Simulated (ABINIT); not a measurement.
# Electron bands of TlCl

TlCl (space group Pm3̄m, No. 221); a = 3.834 Å. These bands were calculated in ABINIT with the PBE functional (a plane-wave cutoff of 925 eV). Dots are the computed points. Zero is the top of the valence band.

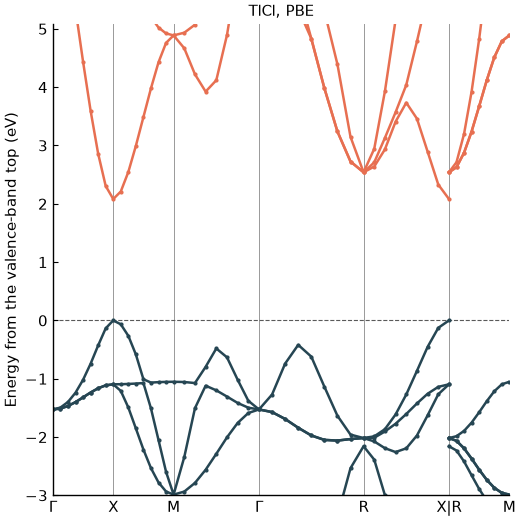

## Questions

1. Where on the path is the highest filled state?
2. Where is the bottom of the conduction band?
3. Is the gap on this path direct, and how large is it?

## Answers

1. At X.
2. At X.
3. Direct, 2.08 eV.

Gaps from PBE tend to fall short of measured ones, often by a third or more. Spin–orbit coupling is left out; with Tl in the crystal it would split and shift some of these bands, gaps included.

Measured cost of this study's runs, whether or not they are used above (ABINIT, PBE, TlCl, 2 atoms, cutoff 34 Ha), all on 4 MPI ranks of Arm Neoverse V1, shared host:

| run | k-mesh | wall time |
| --- | --- | --- |
| SCF | 6×6×6 | 14 s |
| bands | – | 17 s |

Each time is that of one step. Some steps read the files of earlier runs, which need not all be listed here.
